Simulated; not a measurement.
CaSe (Fm-3m): how ε∞ follows the gap

The empty bands of CaSe (Fm-3m) are shifted up rigidly by Δ, and ε∞ is computed for each shift.

Cell: a, b, c = 4.180, 4.180, 4.180 Å (primitive vectors), 2 atoms.

Method: PBEsol, independent particles, k-mesh 8×8×8 with interpolation inside its cells, Gaussian parameter 0.1 eV.

Launch of the response step: `dft run input.yaml --threads 4 --pin off --max-ram 8192MiB --backend cpu --events-out ev --progress --plain --runs-dir out`. The series took 28 s in all, on 4 threads of AMD EPYC 7B13 (Zen 3), on a shared host.

```tsv
Δ (eV)	ε∞
0.00	6.319
0.40	5.954
0.80	5.641
1.20	5.369
1.60	5.130
2.00	?
```

With one effective transition at E₀ and fixed dipole strength, ε∞ − 1 = A/(E₀ + Δ), so 1/(ε∞ − 1) is linear in Δ.

Working, on the rows shown:

| x = Δ (eV) | y = 1/(ε∞ − 1) |
| --- | --- |
| 0 | 0.188005 |
| 0.4 | 0.201857 |
| 0.8 | 0.215471 |
| 1.2 | 0.228885 |
| 1.6 | 0.242131 |

Means: x̄ = 0.8, ȳ = 0.21527. Σ(x − x̄)(y − ȳ) = 0.05411, Σ(x − x̄)² = 1.6. Slope = 0.05411 / 1.6 = 0.03382; intercept = ȳ − slope · x̄ = 0.18821. Turned back into ε∞, the line misses the rows shown by at most 0.0059.

Q: What does the fit predict for the withheld row, and how well does it do?

A: At x = 2 the line gives y = 0.25585, that is 4.908. The run gave 4.918, so the extrapolation is off by 0.0095, 0.7 % of the range in the table.

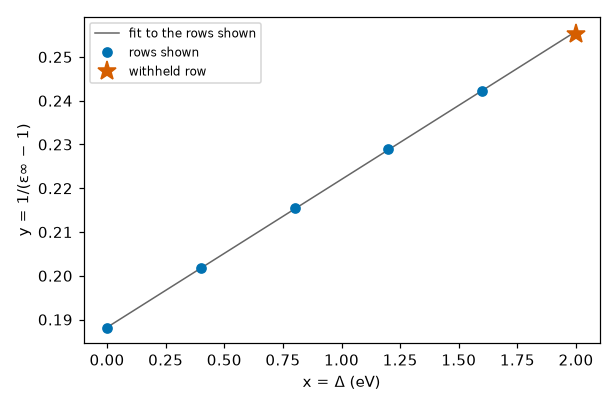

Refitted with all rows, the slope is 0.0336 and the intercept 0.18833. These give E₀ = intercept/slope = 5.6 eV, far above the least direct gap of 2.88 eV: most of the screening comes from transitions well over the edge. Over the first step ε∞ falls by 14 % per eV. The cell comes from an older database entry, whose edges can be off by a per cent or so. Excitons are left out and so are local fields; PBEsol gaps are as a rule too small. Spin-orbit coupling is left out.

[Logs are printed without paths, hosts, clocks, repeated set-up lines and the standing remarks that a program may print on its own settings, such as how far it seeks lower states.]
